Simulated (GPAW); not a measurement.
# TiO2 (Anatase): what the settings do to the optical spectrum

Settings are changed, step by step, from a base run on TiO2 (Anatase).

Main program and level: GPAW 26.7.0; DFT, PBE, plane-wave PAW (GPAW data sets), scalar-relativistic, RPA, optical limit.

### Step 1. Starting point

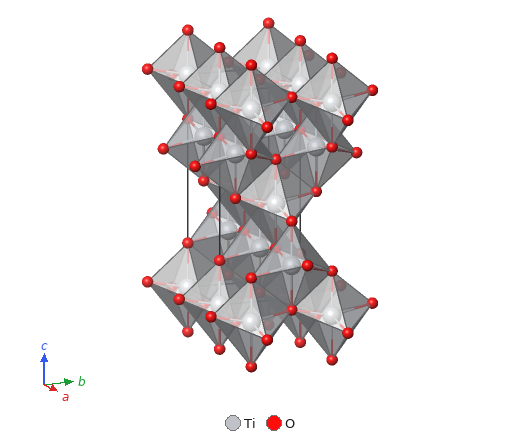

The cell as given, slightly off an axis (titanium light grey, oxygen red). 2×1×1 cells are drawn. This picture shows the conventional cell, with its axes. Some periodic images of atoms are drawn too.

### Step 2. Ground state

The self-consistent density comes first; it also tells whether there is a gap, which decides the occupations and the need for a Drude term.

This step: DFT, PBE, plane-wave PAW (GPAW data sets), scalar-relativistic, ground state (GPAW 26.7.0).

Input file gs.py:

```python
from ase import Atoms
from ase.dft.bandgap import bandgap
from gpaw import GPAW, PW, FermiDirac

atoms = Atoms(['Ti', 'Ti', 'O', 'O', 'O', 'O'],
              cell=[[-1.892100000000, 1.892100000000, 4.757300000000],
                    [1.892100000000, -1.892100000000, 4.757300000000],
                    [1.892100000000, 1.892100000000, -4.757300000000]],
              scaled_positions=[[0.750000000000, 0.250000000000, 0.500000000000],
                                [0.000000000000, 0.000000000000, 0.000000000000],
                                [0.791900000000, 0.791900000000, 0.000000000000],
                                [0.541900000000, 0.041900000000, 0.500000000000],
                                [0.958100000000, 0.458100000000, 0.500000000000],
                                [0.208100000000, 0.208100000000, 0.000000000000]],
              pbc=[True, True, True])
atoms.calc = GPAW(mode=PW(400), xc='PBE', kpts={'size': (8, 8, 8), 'gamma': True},
                  occupations=FermiDirac(0.05), maxiter=150, txt='gs.txt')
print('energy (eV)', atoms.get_potential_energy())
print('Fermi level (eV)', atoms.calc.get_fermi_level())
print('valence electrons', atoms.calc.get_number_of_electrons())
print('gap (eV)', bandgap(atoms.calc, output=None)[0])
print('direct gap (eV)', bandgap(atoms.calc, direct=True, output=None)[0])
atoms.calc.write('gs.gpw')
```

Started as:

```console
$ OMP_NUM_THREADS=1 python gs.py
```

Numbers of over 12 decimals in the logs are rounded to 6 here.

The log of the run:

```text
__  _  _
 | _ |_)|_||  |
 |__||  | ||/\| - 26.7.0

Versions:
  Python: 3.12.14
  ASE:    3.29.0
  Numpy:  2.5.5
  Scipy:  1.18.1
  Libxc:  7.0.0

Input parameters:
  mode=PW(ecut=400.0),
  kpts=MonkhorstPack(size=(8, 8, 8), gamma=True),
  maxiter=150,
  occupations=Occupations(name='fermi-dirac', width=0.05, fixmagmom=False),
  xc=XC(name='PBE')

Diagonalizing LCAO Hamiltonian
Converting LCAO to pw mode

       O

[...]
|         31 |         9.519 |     0.000 |
|         32 |        10.524 |     0.000 |

Gap: 2.196 eV
Transition (v -> c):
  (s=0, k=15, n=23, [0.38, -0.38, 0.00]) -> (s=0, k=0, n=24, [0.00, 0.00, 0.00])
Direct/indirect transitions are different
Direct gap: 2.490 eV
Transition at: (s=0, k=34, n=23, [0.38, 0.38, -0.38])

--- standard output ---
energy (eV) -44.796908
Fermi level (eV) 5.151466
valence electrons 48.0
gap (eV) 2.196176
direct gap (eV) 2.489856
[key lines of the parts left out:]
Converged in 11 steps
Free energy:     -44.796908
dipole moment: (-26.740784, -6.892856, 11.579520)  # |e|*Ang
```

The job ended after 85 s (1 thread of Arm Neoverse V2, shared host; peak memory 0.22 GiB).

This step gave:

| Quantity | Value |
| --- | --- |
| energy | -44.80 eV |
| Fermi energy | 5.151 eV |
| gap on the k-mesh | 2.196 eV |
| direct gap on the mesh | 2.490 eV |
| electrons | 48 |

There is a gap, 2.20 eV on this mesh (points off the mesh can give less), so no carriers' term is needed.

### Step 3. Bands for the response

At the fixed density, many empty bands are solved on the mesh of the response, since the spectrum sums over them.

This step: DFT, PBE, plane-wave PAW (GPAW data sets), scalar-relativistic, bands at fixed density (GPAW 26.7.0).

Input file nscf.py:

```python
from ase.dft.bandgap import bandgap
from gpaw import GPAW, FermiDirac

calc = GPAW('gs.gpw').fixed_density(kpts={'size': (10, 10, 10), 'gamma': True}, nbands=54, convergence={'bands': 48},
                                    occupations=FermiDirac(0.001), txt='nscf.txt')
print('gap (eV)', bandgap(calc, output=None)[0])
print('direct gap (eV)', bandgap(calc, direct=True, output=None)[0])
print('top band over the Fermi level (eV)', min(calc.get_eigenvalues(kpt=k)[47] for k in range(len(calc.get_ibz_k_points()))) - calc.get_fermi_level())
calc.write('full.gpw', mode='all')
```

Started as:

```console
$ OMP_NUM_THREADS=1 python nscf.py
```

The log of the run:

```text
Diagonalizing LCAO Hamiltonian
Converting LCAO to pw mode
convergence criteria:
- Maximum integral of absolute [eigenst]ate change: 4e-08 eV^2 / valence electron
maximum number of iterations: 150

SCF iterations
|iter     |      energy | eigst |  dens |
|iter:   1||             | +2.30 |       |
|iter:   2||             | +1.23 |       |
|iter:   3||             | -0.04 |       |
[...]
|iter:   9||             | -6.35 |       |
|iter:  10||             | -7.31 |       |
|iter:  11||             | -7.94c|       |
SCF steps: 11
  __  _  _
 | _ |_)|_||  |
 |__||  | ||/\| - 26.7.0

Versions:
  Python: 3.12.14
  ASE:    3.29.0
  Numpy:  2.5.5
  Scipy:  1.18.1
  Libxc:  7.0.0

Input parameters:
  mode=PW(ecut=400.0),
  convergence={'bands': 48},
  gpts=array([27, 27, 27]),
  kpts=MonkhorstPack(size=(10, 10, 10), gamma=True),
  maxiter=150,
  nbands=54,
  occupations=Occupations(name='fermi-dirac', width=0.001, fixmagmom=False),
  parallel={},
  xc=XC(name='PBE')

--- standard output ---
gap (eV) 2.168666
direct gap (eV) 2.473707
top band over the Fermi level (eV) 20.300278
```

The job ended after 3.2 min (1 thread; peak memory 0.33 GiB).

Numbers from this step:

```
gap on the k-mesh      : 2.169 eV
direct gap on the mesh : 2.474 eV
```

### Step 4. Dielectric function, RPA

Transitions between filled and empty bands, summed over the zone, give the optical response, so mesh, band count and broadening shape it.

The induced potential is part of this response.

This step: DFT, PBE, plane-wave PAW (GPAW data sets), scalar-relativistic, RPA, optical limit (GPAW 26.7.0).

Input file df.py:

```python
from gpaw.response.df import DielectricFunction

df = DielectricFunction('full.gpw', frequencies={'type': 'nonlinear', 'domega0': 0.03, 'omega2': 8},
                        ecut=50,
                        eta=0.15,
                        nbands=48,
                        txt='df.txt')
for direction in ['x', 'z']:
    df.get_dielectric_function(xc='RPA', direction=direction, filename=f'df_{direction}.csv')
```

Started as:

```console
$ OMP_NUM_THREADS=1 python df.py
```

The log of the run:

```text
Using integrator: PointIntegrator
NonLinearFrequencyDescriptor(from 0.000 to 80.325 eV, 520 points)
Nonperiodic BCs:  [False False False]
Using integrator: PointIntegrator
NonLinearFrequencyDescriptor(from 0.000 to 80.325 eV, 520 points)
Nonperiodic BCs:  [False False False]

Calculating chi0 body with:
    Ground state adapter containing:
    Number of spins: 1
    Number of kpoints: 1000
    Number of irreducible kpoints: 102
    Number of completely occupied states: 24
    Number of partially occupied states: 24

    Linear response parametrization:
    q_c: [0.0, 0.0, 0.0]
[...]
Calculating chi0 optical extensions with:
    Ground state adapter containing:
    Number of spins: 1
    Number of kpoints: 1000
    Number of irreducible kpoints: 102
    Number of completely occupied states: 24
    Number of partially occupied states: 24

    Linear response parametrization:
    Number of frequency points: 520
    Planewave cutoff: 50.0
    Number of bands: 48
    Number of planewaves: 53
    Broadening (eta): 0.15
Integrating chi0 head and wings.

Symmetries of q_c:
    Direct symmetries (Uq -> q): 8
    Indirect symmetries (TUq -> q): 8
In total 16 allowed symmetries.

102 groups of equivalent kpoints. 89.8% reduction.

Integral kind: spectral function wings
```

It took 46 s on 1 thread; peak memory 0.3 GiB.

Read-outs, printed or worked out from the files:

```
electronic dielectric constant ε∞, mean over x, y and z (by symmetry where fewer were run) : 5.929
```

The Im ε has structure finer than the step of the table below, so its rows give means over 2 eV, whole bins alone (the curve runs from 0 to 20.2 eV). Peaks (eV: height): E ∥ x 4.2: 8.07, 5.0: 8.24, 7.4: 6.18; E ∥ z 3.6: 6.87, 4.2: 7.27, 5.9: 4.19, 8.1: 8.02.

Sum at mesh points, not converged in k; values under the direct gap are tails of Lorentzian lines. Im ε against photon energy; means over each step:

| photon energy (eV) | E ∥ x | E ∥ z |
| --- | --- | --- |
| 2 | 0.751 | 0.292 |
| 4 | 6.32 | 5.26 |
| 6 | 5.43 | 3.39 |
| 8 | 4.06 | 6.58 |
| 10 | 1.66 | 2.68 |
| 12 | 1.02 | 0.672 |
| 14 | 0.886 | 0.927 |
| 16 | 1.06 | 0.960 |
| 18 | 0.931 | 0.898 |

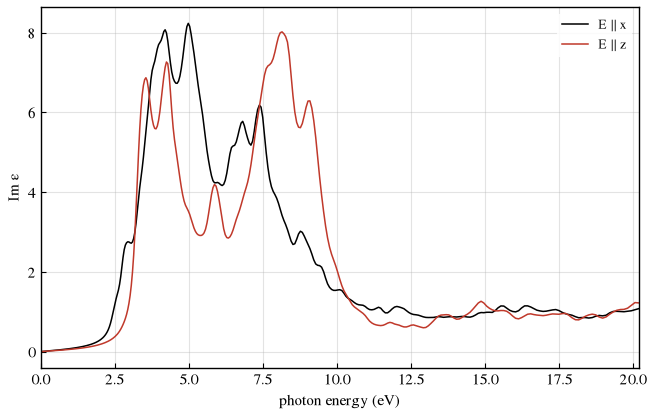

Im ε against photon energy.

### Step 5. Coarser mesh, 6×6×6

A change of the response mesh tests the sum over the zone.

This step: DFT, PBE, plane-wave PAW (GPAW data sets), scalar-relativistic, bands at fixed density (GPAW 26.7.0).

nscf.py, as its differences from that of step 3:

```diff
@@ -3,3 +3,3 @@
 
-calc = GPAW('gs.gpw').fixed_density(kpts={'size': (10, 10, 10), 'gamma': True}, nbands=54, convergence={'bands': 48},
+calc = GPAW('gs.gpw').fixed_density(kpts={'size': (6, 6, 6), 'gamma': True}, nbands=54, convergence={'bands': 48},
                                     occupations=FermiDirac(0.001), txt='nscf.txt')
```

Started as:

```console
$ OMP_NUM_THREADS=1 python nscf.py
```

The log of the run:

```text
Diagonalizing LCAO Hamiltonian
Converting LCAO to pw mode
convergence criteria:
- Maximum integral of absolute [eigenst]ate change: 4e-08 eV^2 / valence electron
maximum number of iterations: 150

SCF iterations
|iter     |      energy | eigst |  dens |
|iter:   1||             | +2.30 |       |
|iter:   2||             | +1.23 |       |
|iter:   3||             | -0.06 |       |
[...]
|iter:   9||             | -6.47 |       |
|iter:  10||             | -7.38 |       |
|iter:  11||             | -8.00c|       |
SCF steps: 11
  __  _  _
 | _ |_)|_||  |
 |__||  | ||/\| - 26.7.0

Versions:
  Python: 3.12.14
  ASE:    3.29.0
  Numpy:  2.5.5
  Scipy:  1.18.1
  Libxc:  7.0.0

Input parameters:
  mode=PW(ecut=400.0),
  convergence={'bands': 48},
  gpts=array([27, 27, 27]),
  kpts=MonkhorstPack(size=(6, 6, 6), gamma=True),
  maxiter=150,
  nbands=54,
  occupations=Occupations(name='fermi-dirac', width=0.001, fixmagmom=False),
  parallel={},
  xc=XC(name='PBE')

--- standard output ---
gap (eV) 2.202405
direct gap (eV) 2.481873
top band over the Fermi level (eV) 20.300278
```

Elapsed: 57 s, on 1 thread; peak memory 0.22 GiB.

This step gave:

| Item | Value |
| --- | --- |
| gap on the k-mesh | 2.202 eV |
| direct gap on the mesh | 2.482 eV |

Against step 3 (now k-mesh 6×6×6), the gap on the k-mesh goes from 2.17 to 2.20 eV. The gap moves the expected way: the denser mesh comes nearer the band edges.

### Step 6. Dielectric function on the coarser mesh, 6×6×6

This step: DFT, PBE, plane-wave PAW (GPAW data sets), scalar-relativistic, RPA, optical limit (GPAW 26.7.0).

df.py, as its differences from that of step 4:

```diff
@@ -7,3 +7,3 @@
                         txt='df.txt')
-for direction in ['x', 'z']:
+for direction in ['x']:
     df.get_dielectric_function(xc='RPA', direction=direction, filename=f'df_{direction}.csv')
```

Started as:

```console
$ OMP_NUM_THREADS=1 python df.py
```

The log of the run:

```text
Using integrator: PointIntegrator
NonLinearFrequencyDescriptor(from 0.000 to 80.325 eV, 520 points)
Nonperiodic BCs:  [False False False]
Using integrator: PointIntegrator
NonLinearFrequencyDescriptor(from 0.000 to 80.325 eV, 520 points)
Nonperiodic BCs:  [False False False]

Calculating chi0 body with:
    Ground state adapter containing:
    Number of spins: 1
    Number of kpoints: 216
    Number of irreducible kpoints: 30
    Number of completely occupied states: 24
    Number of partially occupied states: 24

    Linear response parametrization:
    q_c: [0.0, 0.0, 0.0]
[...]
Calculating chi0 optical extensions with:
    Ground state adapter containing:
    Number of spins: 1
    Number of kpoints: 216
    Number of irreducible kpoints: 30
    Number of completely occupied states: 24
    Number of partially occupied states: 24

    Linear response parametrization:
    Number of frequency points: 520
    Planewave cutoff: 50.0
    Number of bands: 48
    Number of planewaves: 53
    Broadening (eta): 0.15
Integrating chi0 head and wings.

Symmetries of q_c:
    Direct symmetries (Uq -> q): 8
    Indirect symmetries (TUq -> q): 8
In total 16 allowed symmetries.

30 groups of equivalent kpoints. 86.111111% reduction.

Integral kind: spectral function wings
```

It took 15 s on 1 thread; peak memory 0.29 GiB.

This step gave:

* electronic dielectric constant ε∞ along x: 6.095

The sum runs over mesh points 0.39 Å⁻¹ apart with no interpolation, so peaks are partly noise of the mesh and static values carry its error.

The Im ε has structure finer than the step of the table below, so its rows give means over 2 eV, whole bins alone (the curve runs from 0 to 20.2 eV). Peaks (eV: height): base run 4.2: 8.07, 5.0: 8.24, 7.4: 6.18; dielectric function on the coarser mesh, 6×6×6 4.7: 8.64, 6.8: 7.01, 8.2: 5.08.

The runs together. The Im ε by photon energy; means over each step:

| photon energy (eV) | base run | dielectric function on the coarser mesh, 6×6×6 |
| --- | --- | --- |
| 2 | 0.751 | 0.715 |
| 4 | 6.32 | 6.38 |
| 6 | 5.43 | 5.61 |
| 8 | 4.06 | 3.91 |
| 10 | 1.66 | 1.60 |
| 12 | 1.02 | 1.02 |
| 14 | 0.886 | 0.892 |
| 16 | 1.06 | 1.06 |
| 18 | 0.931 | 0.932 |

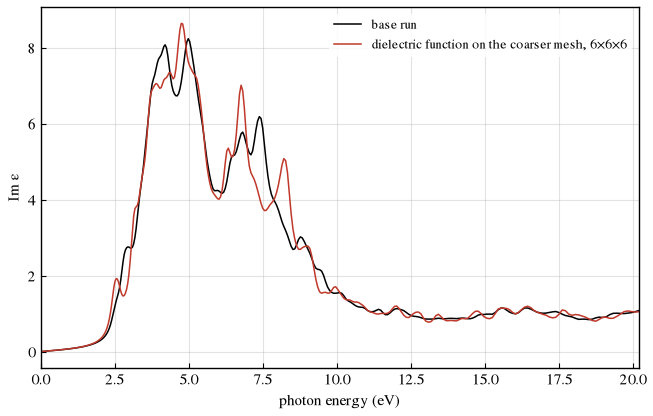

Im ε, plotted against photon energy.

ε∞ along x hardly moves (6.093 to 6.095), in 30 % of the base run's time with the bands' step included (this step alone took 15 s, against 46 s). The two runs hold different numbers of directions, so their times don't compare closely.

### Step 7. Outcome

| Quantity | Value |
| --- | --- |
| electronic dielectric constant ε∞, mean over x, y and z (by symmetry where fewer were run) (RPA) | 5.93 |

In words: ε∞ changes by under 1 % in “dielectric function on the coarser mesh, 6×6×6, E ∥ x”. On the mesh the gap is 2.17 eV and the least direct gap 2.47 eV, so on this mesh the band edges lie at different points. Excitons and phonon-assisted transitions are missing; PBE gaps are as a rule too small, which pulls the onset down and ε∞ up. The curves end at 20 eV, about where the summed bands run out. In this version of GPAW the matrix elements of the optical limit are incomplete, which can lower ε − 1 by up to a tenth where first-row anions or d states rule, and shift it by more in d metals. In the base run the sum runs over mesh points 0.23 Å⁻¹ apart with no interpolation, so peaks are partly noise of the mesh and static values carry its error.

[Machine, clock and banner lines and Python warnings are left out of the logs.]

[Logs are printed without paths, hosts, clocks, repeated set-up lines and the standing remarks that a program may print on its own settings, such as how far it seeks lower states.]

[Hosts, paths, dates, database ids (printed as entryN), source tags and the programs' standing remarks are cut or masked in the printed files.]
